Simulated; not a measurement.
# C₃H₇N: a spread of methods and bases

Aim: run C₃H₇N under a spread of inputs, and see what each costs and gives.

Computed with an electronic-structure code, Gaussian basis. Level: the settings change from run to run.

### Step 1. The relaxed structure

The structure was relaxed beforehand with PBE0-D4 in a triple-zeta def2 set.

SMILES `C1CNC1`, 11 atoms, charge 0, spin multiplicity 1.

Atoms are counted from 1 here; the program's logs count them from 0.

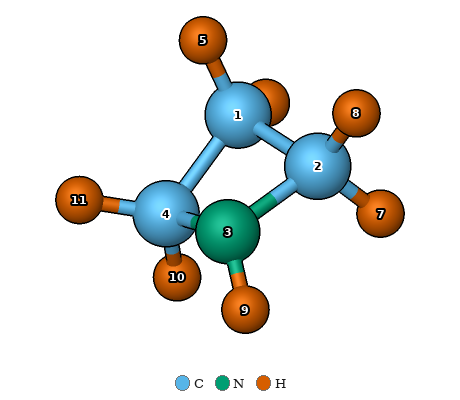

The geometry (carbon blue, nitrogen teal, hydrogen orange); atoms are numbered from 1 in the order of the file.

As a file:

```xyz
11

C    -0.6910    0.4645   -0.4996
C    -0.5887   -0.3360    0.8080
N     0.6590   -0.9310    0.3031
C     0.8093    0.1731   -0.6582
H    -1.2910   -0.0501   -1.2503
H    -1.0015    1.5061   -0.4340
H    -0.4515    0.3231    1.6763
H    -1.3814   -1.0542    1.0332
H     1.4052   -1.0345    0.9786
H     1.4244    1.0062   -0.2911
H     1.1726   -0.1242   -1.6454
```

### Step 2. B97M-V/6-31G

This run has charge -1, multiplicity 2.

File in.yaml:

```yaml
crystal:
  periodic: [false, false, false]
  atoms:
    - {symbol: C, position_ang: [-0.691019, 0.464456, -0.499612]}
    - {symbol: C, position_ang: [-0.588682, -0.335994, 0.807952]}
    - {symbol: N, position_ang: [0.659008, -0.930963, 0.303113]}
    - {symbol: C, position_ang: [0.809266, 0.173058, -0.658208]}
    - {symbol: H, position_ang: [-1.290967, -0.050079, -1.250297]}
    - {symbol: H, position_ang: [-1.001516, 1.506057, -0.434019]}
    - {symbol: H, position_ang: [-0.451455, 0.323060, 1.676329]}
    - {symbol: H, position_ang: [-1.381415, -1.054202, 1.033165]}
    - {symbol: H, position_ang: [1.405162, -1.034458, 0.978620]}
    - {symbol: H, position_ang: [1.424447, 1.006155, -0.291105]}
    - {symbol: H, position_ang: [1.172570, -0.124189, -1.645439]}
basis:
  gaussian: {orbitals: 6-31G}
total_charge: -1
magnetization: {spin_polarized: true, initial_magnetization: 1}
hamiltonian: {xc: {name: B97M-V}}
```

On the command line:

```sh
$ dft run in.yaml --threads 2 --pin off --events-out ev --progress --plain --max-ram 4352MiB
```

What it wrote:

```text
Functional definition: B97M-V
  name "B97M-V"
  cite "Mardirossian & Head-Gordon, J. Chem. Phys. 142, 074111 (2015) doi:10.1063/1.4907719"
  cite "Becke, J. Chem. Phys. 107, 8554 (1997) doi:10.1063/1.475007"
  cite "Vydrov & Van Voorhis, J. Chem. Phys. 133, 244103 (2010) doi:10.1063/1.3521275"
  # Of w^i u^j: cxij and so on, Table III.
  parameter cx00 = 1.000
  parameter cx01 = 1.308
  parameter cx02 = 1.901
  parameter cx10 = 0.416
  parameter cx11 = 3.070
  parameter css00 = 1.000
  parameter css02 = -1.855
  parameter css10 = -5.668
  parameter css32 = -20.497
  parameter css42 = -20.364
  parameter cos00 = 1.000
  parameter cos01 = 1.573
  parameter cos03 = -6.298
  parameter cos10 = 2.535
  parameter cos32 = -6.427
  parameter b = 6.0
  parameter c = 0.01
  gx(w, u) = cx00 + cx01*u + cx02*u^2 + (cx10 + cx11*u)*w
  gss(w, u) = css00 + css02*u^2 + css10*w + (css32*w^3 + css42*w^4)*u^2
  gos(w, u) = cos00 + cos01*u + cos03*u^3 + cos10*w + cos32*w^3*u^2
  exchange = spin_sum(e_x_unif_s*gx(b97_w, b97_u_x))
  correlation = spin_sum(e_c_pw_mod_same_spin*gss(b97_w, b97_u_same))
      + integral(e_c_pw_mod_opposite_spin*gos(b97_w_opposite, b97_u_opposite)) + vv10(b, c)
737 factors; integrals over basis functions are off by at most 1.8e-4 eV
mean field evaluation 1: about -4706.7053 eV, gradient 1.5e1 eV
mean field evaluation 2: about -4705.4160 eV, gradient 2.2e1 eV
mean field evaluation 4: about -4707.9057 eV, gradient 2.3e0 eV
mean field evaluation 8: about -4707.9173 eV, gradient 1.9e-1 eV
mean field evaluation 16: about -4707.9175 eV, gradient 6.5e-5 eV
mean field evaluation 32: about -4707.9175 eV, gradient 8.7e-6 eV
mean field -4707.91754929 eV, -173.0127787951 hartree, gradient 2.1e-5 eV, S^2 0.750961; 4 other end points of the search recorded, 0 dependent functions left out
reference -4707.91758742 eV, -173.0127801964 hartree; 17, 16 occupied and 33, 34 virtual orbitals, 737 factors
Total energy: -4707.91758742 eV, -173.0127801964 hartree
```

Run time: 12 s. Hardware: 2 threads of Arm Neoverse V1, shared host.

⟨S²⟩ 0.751.

### Step 3. CAM-B3LYP/aug-pcseg-2

This run has atoms shaken by 0.15 Å, D4 dispersion.

File in.yaml:

```yaml
crystal:
  periodic: [false, false, false]
  atoms:
    - {symbol: C, position_ang: [-0.915053, 0.481211, -0.401321]}
    - {symbol: C, position_ang: [-0.504321, -0.300780, 1.214834]}
    - {symbol: N, position_ang: [0.647006, -0.955768, -0.122133]}
    - {symbol: C, position_ang: [0.521657, -0.144595, -0.765157]}
    - {symbol: H, position_ang: [-1.464849, -0.161725, -1.449383]}
    - {symbol: H, position_ang: [-0.922498, 1.805350, -0.390005]}
    - {symbol: H, position_ang: [-0.197106, 0.082152, 1.648788]}
    - {symbol: H, position_ang: [-1.472637, -0.976745, 1.036235]}
    - {symbol: H, position_ang: [1.472759, -1.083773, 0.970708]}
    - {symbol: H, position_ang: [1.561018, 1.265689, -0.169329]}
    - {symbol: H, position_ang: [1.375018, -0.280554, -1.761772]}
basis:
  gaussian: {orbitals: aug-pcseg-2}
hamiltonian: {xc: {name: CAM-B3LYP}, dispersion: d4}
output: {forces: true}
```

Same command.

What it wrote:

```text
Functional definition: CAM-B3LYP
  name "CAM-B3LYP"
  cite "Yanai, Tew & Handy, Chem. Phys. Lett. 393, 51 (2004) doi:10.1016/j.cplett.2004.06.011"
  cite "Iikura, Tsuneda, Yanai & Hirao, J. Chem. Phys. 115, 3540 (2001) doi:10.1063/1.1383587"
  cite "Becke, Phys. Rev. A 38, 3098 (1988) doi:10.1103/PhysRevA.38.3098"
  cite "Lee, Yang & Parr, Phys. Rev. B 37, 785 (1988) doi:10.1103/PhysRevB.37.785"
  cite "Vosko, Wilk & Nusair, Can. J. Phys. 58, 1200 (1980) doi:10.1139/p80-159"
  parameter alpha = 0.19
  parameter beta = 0.46
  parameter omega = 0.33/bohr
  parameter ac = 0.81
  # Exact exchange under (alpha + beta erf(omega r))/r, Becke's under what is left of 1/r.
  exchange = (1 - alpha - beta)*b88_x + beta*b88_x_sr(omega) + alpha*exact_x + beta*exact_x_lr(omega)
  correlation = (1 - ac)*vwn5_c + ac*lyp_c
1223 factors; their error is unknown
659 factors; integrals over basis functions are off by at most 3.0e-5 eV
mean field evaluation 1: about -4667.4777 eV, gradient 9.4e1 eV
mean field evaluation 2: about -4617.6686 eV, gradient 1.6e2 eV
mean field evaluation 4: about -4688.9298 eV, gradient 2.0e1 eV
mean field evaluation 8: about -4689.8701 eV, gradient 3.4e-1 eV
mean field evaluation 16: about -4689.8390 eV, gradient 1.5e-2 eV
mean field -4689.83903171 eV, -172.3484055285 hartree, gradient 3.3e-5 eV, S^2 0.000000; 0 other end points of the search recorded, 0 dependent functions left out
the calculation of the forces begins
reference -4689.83919938 eV, -172.3484116902 hartree; 16, 16 occupied and 329, 329 virtual orbitals, 1223 factors
Total energy: -4690.01111671 eV, -172.3547295354 hartree
Atom 0 at    -0.915053     0.481211    -0.401321 Å, force     2.480138     1.827638    -2.898258 eV/Å
Atom 1 at    -0.504321    -0.300780     1.214834 Å, force   -32.975334   -38.699606   -49.434949 eV/Å
Atom 2 at     0.647006    -0.955768    -0.122133 Å, force     4.800543   -27.595750    30.179717 eV/Å
Atom 3 at     0.521657    -0.144595    -0.765157 Å, force     0.027435    29.335816   -22.185500 eV/Å
Atom 4 at    -1.464849    -0.161725    -1.449383 Å, force     0.089647     2.042187     4.021547 eV/Å
Atom 5 at    -0.922498     1.805350    -0.390005 Å, force    -0.351469    -4.500202    -0.329812 eV/Å
Atom 6 at    -0.197106     0.082152     1.648788 Å, force    29.048646    36.389347    41.644216 eV/Å
Atom 7 at    -1.472637    -0.976745     1.036235 Å, force     2.837558     1.271386     2.425434 eV/Å
Atom 8 at     1.472759    -1.083773     0.970708 Å, force    -1.893990    -0.400044    -4.417293 eV/Å
Atom 9 at     1.561018     1.265689    -0.169329 Å, force    -1.000383    -0.756318    -0.670664 eV/Å
Atom 10 at     1.375018    -0.280554    -1.761772 Å, force    -3.062793     1.085546     1.665564 eV/Å
Dipole moment:    -0.357078    -0.412852     0.248770 e Å
```

Wall time 18 s (2 threads of Arm Neoverse V1, shared host); peak memory 1.5 GiB.

Largest force 70.914 eV/Å, dipole 2.88 D.

### Step 4. wB97M-V/cc-pVDZ

This run has atoms shaken by 0.03 Å, finite nuclei.

File in.yaml:

```yaml
crystal:
  periodic: [false, false, false]
  atoms:
    - {symbol: C, position_ang: [-0.678675, 0.406581, -0.515542]}
    - {symbol: C, position_ang: [-0.627161, -0.369917, 0.794313]}
    - {symbol: N, position_ang: [0.688715, -0.968663, 0.271930]}
    - {symbol: C, position_ang: [0.736857, 0.232091, -0.703147]}
    - {symbol: H, position_ang: [-1.311393, -0.050385, -1.232561]}
    - {symbol: H, position_ang: [-1.013184, 1.525858, -0.447504]}
    - {symbol: H, position_ang: [-0.460004, 0.302067, 1.656828]}
    - {symbol: H, position_ang: [-1.427283, -1.079357, 1.056764]}
    - {symbol: H, position_ang: [1.437499, -1.052242, 0.983584]}
    - {symbol: H, position_ang: [1.477095, 1.001356, -0.221711]}
    - {symbol: H, position_ang: [1.220807, -0.137016, -1.624196]}
basis:
  gaussian: {orbitals: cc-pVDZ, nuclear_model: gaussian}
hamiltonian: {xc: {name: wB97M-V}}
output: {forces: true}
```

Launched as before.

What it wrote:

```text
Functional definition: wB97M-V
  name "wB97M-V"
  cite "Mardirossian & Head-Gordon, J. Chem. Phys. 144, 214110 (2016) doi:10.1063/1.4952647"
  cite "Becke, J. Chem. Phys. 107, 8554 (1997) doi:10.1063/1.475007"
  cite "Vydrov & Van Voorhis, J. Chem. Phys. 133, 244103 (2010) doi:10.1063/1.3521275"
  # Of w^i u^j: cxij and so on, Table III.
  parameter omega = 0.3/bohr
  parameter cx = 0.15
  parameter cx01 = 1.007
  parameter cx10 = 0.259
  parameter css00 = 0.443
  parameter css04 = -1.437
  parameter css10 = -4.535
  parameter css20 = -3.390
  parameter css43 = 4.278
  parameter cos00 = 1.000
  parameter cos10 = 1.358
  parameter cos20 = 2.924
  parameter cos21 = -8.812
  parameter cos60 = -1.390
  parameter cos61 = 9.142
  parameter b = 6.0
  parameter c = 0.01
  gx(w, u) = 1 - cx + cx01*u + cx10*w
  gss(w, u) = css00 + css04*u^4 + css10*w + css20*w^2 + css43*w^4*u^3
  gos(w, u) = cos00 + cos10*w + (cos20 + cos21*u)*w^2 + (cos60 + cos61*u)*w^6
  exchange = spin_sum(e_x_unif_sr(omega)*gx(b97_w, b97_u_x)) + cx*exact_x_sr(omega) + exact_x_lr(omega)
  correlation = spin_sum(e_c_pw_mod_same_spin*gss(b97_w, b97_u_same))
      + integral(e_c_pw_mod_opposite_spin*gos(b97_w_opposite, b97_u_opposite)) + vv10(b, c)
831 factors; integrals over basis functions are off by at most 1.0e-3 eV
287 factors; integrals over basis functions are off by at most 4.9e-6 eV
mean field evaluation 1: about -4708.0503 eV, gradient 3.6e1 eV
mean field evaluation 2: about -4708.9406 eV, gradient 3.2e1 eV
mean field evaluation 4: about -4711.1400 eV, gradient 1.3e0 eV
mean field evaluation 8: about -4711.1434 eV, gradient 1.8e-2 eV
mean field -4711.14342913 eV, -173.1313276927 hartree, gradient 3.9e-5 eV, S^2 0.000000; 0 other end points of the search recorded, 0 dependent functions left out
the calculation of the forces begins
reference -4711.14346686 eV, -173.1313290793 hartree; 16, 16 occupied and 75, 75 virtual orbitals, 831 factors
Total energy: -4711.14346686 eV, -173.1313290793 hartree
Atom 0 at    -0.678675     0.406581    -0.515542 Å, force    -2.965844     3.767478     1.052761 eV/Å
Atom 1 at    -0.627161    -0.369917     0.794313 Å, force     1.531070    -0.331517     0.125797 eV/Å
Atom 2 at     0.688715    -0.968663     0.271930 Å, force    -1.207184     0.572425     0.109115 eV/Å
Atom 3 at     0.736857     0.232091    -0.703147 Å, force     5.405989    -1.773631     1.855820 eV/Å
Atom 4 at    -1.311393    -0.050385    -1.232561 Å, force    -0.609077    -0.737215    -1.093754 eV/Å
Atom 5 at    -1.013184     1.525858    -0.447504 Å, force     0.344532    -1.803998    -0.047454 eV/Å
Atom 6 at    -0.460004     0.302067     1.656828 Å, force    -0.091375    -0.002524    -0.008378 eV/Å
Atom 7 at    -1.427283    -1.079357     1.056764 Å, force     0.072906    -0.067446    -0.206741 eV/Å
Atom 8 at     1.437499    -1.052242     0.983584 Å, force    -0.412975     0.378363    -0.476941 eV/Å
Atom 9 at     1.477095     1.001356    -0.221711 Å, force    -1.569869    -0.542902    -1.001142 eV/Å
Atom 10 at     1.220807    -0.137016    -1.624196 Å, force    -0.498174     0.540968    -0.309084 eV/Å
Dipole moment:     0.009540     0.213906     0.100365 e Å
```

Run time: 6 s. Hardware: 2 threads of Arm Neoverse V1, shared host.

Largest force 5.985 eV/Å, dipole 1.14 D.

### Step 5. PBE/aug-cc-pVTZ

This run has charge +1, multiplicity 2, D3(BJ) with three-body dispersion.

File in.yaml:

```yaml
crystal:
  periodic: [false, false, false]
  atoms:
    - {symbol: C, position_ang: [-0.691019, 0.464456, -0.499612]}
    - {symbol: C, position_ang: [-0.588682, -0.335994, 0.807952]}
    - {symbol: N, position_ang: [0.659008, -0.930963, 0.303113]}
    - {symbol: C, position_ang: [0.809266, 0.173058, -0.658208]}
    - {symbol: H, position_ang: [-1.290967, -0.050079, -1.250297]}
    - {symbol: H, position_ang: [-1.001516, 1.506057, -0.434019]}
    - {symbol: H, position_ang: [-0.451455, 0.323060, 1.676329]}
    - {symbol: H, position_ang: [-1.381415, -1.054202, 1.033165]}
    - {symbol: H, position_ang: [1.405162, -1.034458, 0.978620]}
    - {symbol: H, position_ang: [1.424447, 1.006155, -0.291105]}
    - {symbol: H, position_ang: [1.172570, -0.124189, -1.645439]}
basis:
  gaussian: {orbitals: aug-cc-pVTZ}
total_charge: 1
magnetization: {spin_polarized: true, initial_magnetization: 1}
hamiltonian: {xc: {name: PBE}, dispersion: d3bjatm}
output: {forces: true}
```

The command is unchanged.

What it wrote:

```text
Functional definition: PBE
  name "PBE"
  cite "Perdew, Burke & Ernzerhof, Phys. Rev. Lett. 77, 3865 (1996) doi:10.1103/PhysRevLett.77.3865"
  parent pbe
  parameter kappa = 0.804
  parameter beta = 0.06672455060314922
  exchange = pbe_x(kappa = kappa, mu = beta*pi^2/3)
  correlation = pbe_c(beta = beta)
1244 factors; their error is unknown
mean field evaluation 1: about -4679.9954 eV, gradient 6.7e1 eV
mean field evaluation 2: about -4634.9352 eV, gradient 1.1e2 eV
mean field evaluation 4: about -4697.5756 eV, gradient 2.7e1 eV
mean field evaluation 8: about -4700.8625 eV, gradient 1.0e-1 eV
mean field evaluation 16: about -4700.8139 eV, gradient 6.0e-4 eV
mean field evaluation 32: about -4700.8139 eV, gradient 6.3e-5 eV
mean field -4700.81392868 eV, -172.7517255528 hartree, gradient 6.3e-5 eV, S^2 0.752694; 3 other end points of the search recorded, 0 dependent functions left out
the calculation of the forces begins
reference -4700.81397088 eV, -172.7517271038 hartree; 16, 15 occupied and 329, 330 virtual orbitals, 1244 factors
Total energy: -4701.00597892 eV, -172.7587832690 hartree
Atom 0 at    -0.691019     0.464456    -0.499612 Å, force     0.117935    -0.016048     0.106876 eV/Å
Atom 1 at    -0.588682    -0.335994     0.807952 Å, force    -0.828332    -0.558060    -1.464401 eV/Å
Atom 2 at     0.659008    -0.930963     0.303113 Å, force     0.429081     2.892968     1.413560 eV/Å
Atom 3 at     0.809266     0.173058    -0.658208 Å, force    -1.280107    -0.722571    -0.990581 eV/Å
Atom 4 at    -1.290967    -0.050079    -1.250297 Å, force    -0.214019     0.022641    -0.196201 eV/Å
Atom 5 at    -1.001516     1.506057    -0.434019 Å, force    -0.052335     0.253522     0.038123 eV/Å
Atom 6 at    -0.451455     0.323060     1.676329 Å, force     0.412286    -0.215183     0.484966 eV/Å
Atom 7 at    -1.381415    -1.054202     1.033165 Å, force    -0.229673    -0.221105     0.284105 eV/Å
Atom 8 at     1.405162    -1.034458     0.978620 Å, force     0.761248    -1.255250     0.290008 eV/Å
Atom 9 at     1.424447     1.006155    -0.291105 Å, force     0.568788    -0.158195     0.320828 eV/Å
Atom 10 at     1.172570    -0.124189    -1.645439 Å, force     0.315129    -0.022719    -0.287281 eV/Å
Dipole moment:     0.229979     0.012578     0.223646 e Å
```

Wall time 23 s (2 threads of Arm Neoverse V1, shared host); peak memory 0.7 GiB.

Largest force 3.248 eV/Å, ⟨S²⟩ 0.753.

### Step 6. rPW86-PBE/cc-pVTZ

Set apart from the defaults: rVV10 dispersion, high accuracy.

in.yaml: that of step 5 with these lines changed.

```diff
@@ -15,6 +15,5 @@
 basis:
-  gaussian: {orbitals: aug-cc-pVTZ}
-total_charge: 1
-magnetization: {spin_polarized: true, initial_magnetization: 1}
-hamiltonian: {xc: {name: PBE}, dispersion: d3bjatm}
+  gaussian: {orbitals: cc-pVTZ}
+hamiltonian: {xc: {name: rPW86-PBE}, dispersion: rvv10}
+accuracy: high
 output: {forces: true}
```

Same command.

What it wrote:

```text
Functional definition: rPW86-PBE+rVV10
  name "rPW86-PBE+rVV10"
  cite "Murray, Lee & Langreth, J. Chem. Theory Comput. 5, 2754 (2009) doi:10.1021/ct900365q"
  cite "Perdew, Burke & Ernzerhof, Phys. Rev. Lett. 77, 3865 (1996) doi:10.1103/PhysRevLett.77.3865"
  cite "Vydrov & Van Voorhis, J. Chem. Phys. 133, 244103 (2010) doi:10.1063/1.3521275"
  cite "Sabatini, Gorni & de Gironcoli, Phys. Rev. B 87, 041108(R) (2013) doi:10.1103/PhysRevB.87.041108"
  parent "pbe"
  exchange = rpw86_x
  correlation = pbe_c + rvv10(6.3, 0.0093)
3949 factors; integrals over basis functions are off by at most 3.0e-9 eV
mean field evaluation 1: about -4709.6798 eV, gradient 7.6e1 eV
mean field evaluation 2: about -4674.3733 eV, gradient 1.4e2 eV
mean field evaluation 4: about -4722.8289 eV, gradient 1.3e1 eV
mean field evaluation 8: about -4723.1379 eV, gradient 4.4e-1 eV
mean field evaluation 16: about -4723.1383 eV, gradient 1.1e-5 eV
mean field -4723.13830474 eV, -173.5721312412 hartree, gradient 2.4e-8 eV, S^2 0.000000; 0 other end points of the search recorded, 0 dependent functions left out
the calculation of the forces begins
reference -4723.13831847 eV, -173.5721317457 hartree; 16, 16 occupied and 202, 202 virtual orbitals, 3949 factors
Total energy: -4723.13831847 eV, -173.5721317457 hartree
Atom 0 at    -0.691019     0.464456    -0.499612 Å, force    -0.281896     0.191775    -0.202197 eV/Å
Atom 1 at    -0.588682    -0.335994     0.807952 Å, force    -0.347546     0.006765     0.374050 eV/Å
Atom 2 at     0.659008    -0.930963     0.303113 Å, force     0.185441    -0.614475    -0.036533 eV/Å
Atom 3 at     0.809266     0.173058    -0.658208 Å, force     0.313024     0.247307    -0.318752 eV/Å
Atom 4 at    -1.290967    -0.050079    -1.250297 Å, force    -0.071966    -0.036782    -0.081388 eV/Å
Atom 5 at    -1.001516     1.506057    -0.434019 Å, force    -0.037134     0.104190     0.000769 eV/Å
Atom 6 at    -0.451455     0.323060     1.676329 Å, force    -0.016276     0.092744     0.127901 eV/Å
Atom 7 at    -1.381415    -1.054202     1.033165 Å, force    -0.103630    -0.072867     0.049230 eV/Å
Atom 8 at     1.405162    -1.034458     0.978620 Å, force     0.212535    -0.035889     0.190186 eV/Å
Atom 9 at     1.424447     1.006155    -0.291105 Å, force     0.088218     0.130795     0.018308 eV/Å
Atom 10 at     1.172570    -0.124189    -1.645439 Å, force     0.059228    -0.013563    -0.121575 eV/Å
Dipole moment:     0.037989     0.202103     0.106392 e Å
```

Wall time 61 s (2 threads of Arm Neoverse V1, shared host); peak memory 1.4 GiB.

Largest force 0.643 eV/Å, dipole 1.11 D.

### Step 7. B97M-V/ANO-RCC-VTZP

Set apart from the defaults: relativity set to scalar, the search for lower states set to off.

in.yaml: that of step 6 with these lines changed.

```diff
@@ -15,5 +15,4 @@
 basis:
-  gaussian: {orbitals: cc-pVTZ}
-hamiltonian: {xc: {name: rPW86-PBE}, dispersion: rvv10}
-accuracy: high
-output: {forces: true}
+  gaussian: {orbitals: ANO-RCC-VTZP}
+hamiltonian: {xc: {name: B97M-V}, pseudopotentials: {relativity: scalar}}
+scf: {lower_state_search: off}
```

Launched as before.

What it wrote:

```text
Functional definition: B97M-V
  name "B97M-V"
  cite "Mardirossian & Head-Gordon, J. Chem. Phys. 142, 074111 (2015) doi:10.1063/1.4907719"
  cite "Becke, J. Chem. Phys. 107, 8554 (1997) doi:10.1063/1.475007"
  cite "Vydrov & Van Voorhis, J. Chem. Phys. 133, 244103 (2010) doi:10.1063/1.3521275"
  # Of w^i u^j: cxij and so on, Table III.
  parameter cx00 = 1.000
  parameter cx01 = 1.308
  parameter cx02 = 1.901
  parameter cx10 = 0.416
  parameter cx11 = 3.070
  parameter css00 = 1.000
  parameter css02 = -1.855
  parameter css10 = -5.668
  parameter css32 = -20.497
  parameter css42 = -20.364
  parameter cos00 = 1.000
  parameter cos01 = 1.573
  parameter cos03 = -6.298
  parameter cos10 = 2.535
  parameter cos32 = -6.427
  parameter b = 6.0
  parameter c = 0.01
  gx(w, u) = cx00 + cx01*u + cx02*u^2 + (cx10 + cx11*u)*w
  gss(w, u) = css00 + css02*u^2 + css10*w + (css32*w^3 + css42*w^4)*u^2
  gos(w, u) = cos00 + cos01*u + cos03*u^3 + cos10*w + cos32*w^3*u^2
  exchange = spin_sum(e_x_unif_s*gx(b97_w, b97_u_x))
  correlation = spin_sum(e_c_pw_mod_same_spin*gss(b97_w, b97_u_same))
      + integral(e_c_pw_mod_opposite_spin*gos(b97_w_opposite, b97_u_opposite)) + vv10(b, c)
these checks for a lower state are left out or cut short: stability, starts, cluster_reference, orbital_swaps, neighbouring_geometries, increment
1279 factors; their error is unknown
mean field evaluation 1: about -4708.2606 eV, gradient 6.4e1 eV
mean field evaluation 2: about -4686.1222 eV, gradient 1.1e2 eV
mean field evaluation 4: about -4717.7648 eV, gradient 8.8e0 eV
mean field evaluation 8: about -4717.9235 eV, gradient 1.4e-1 eV
mean field evaluation 16: about -4717.8837 eV, gradient 1.8e-3 eV
mean field -4717.88365526 eV, -173.3790264343 hartree, gradient 2.2e-6 eV, S^2 0.000000; 0 other end points of the search recorded, 0 dependent functions left out
reference -4717.88375540 eV, -173.3790301146 hartree; 16, 16 occupied and 202, 202 virtual orbitals, 1279 factors
Total energy: -4717.88375540 eV, -173.3790301146 hartree
Relativity: scalar
Checks for a lower state left out: stability, starts, cluster_reference, orbital_swaps, neighbouring_geometries, increment
```

Run time: 12 s. Hardware: 2 threads of Arm Neoverse V1, shared host.

[end of part 1 of 2]
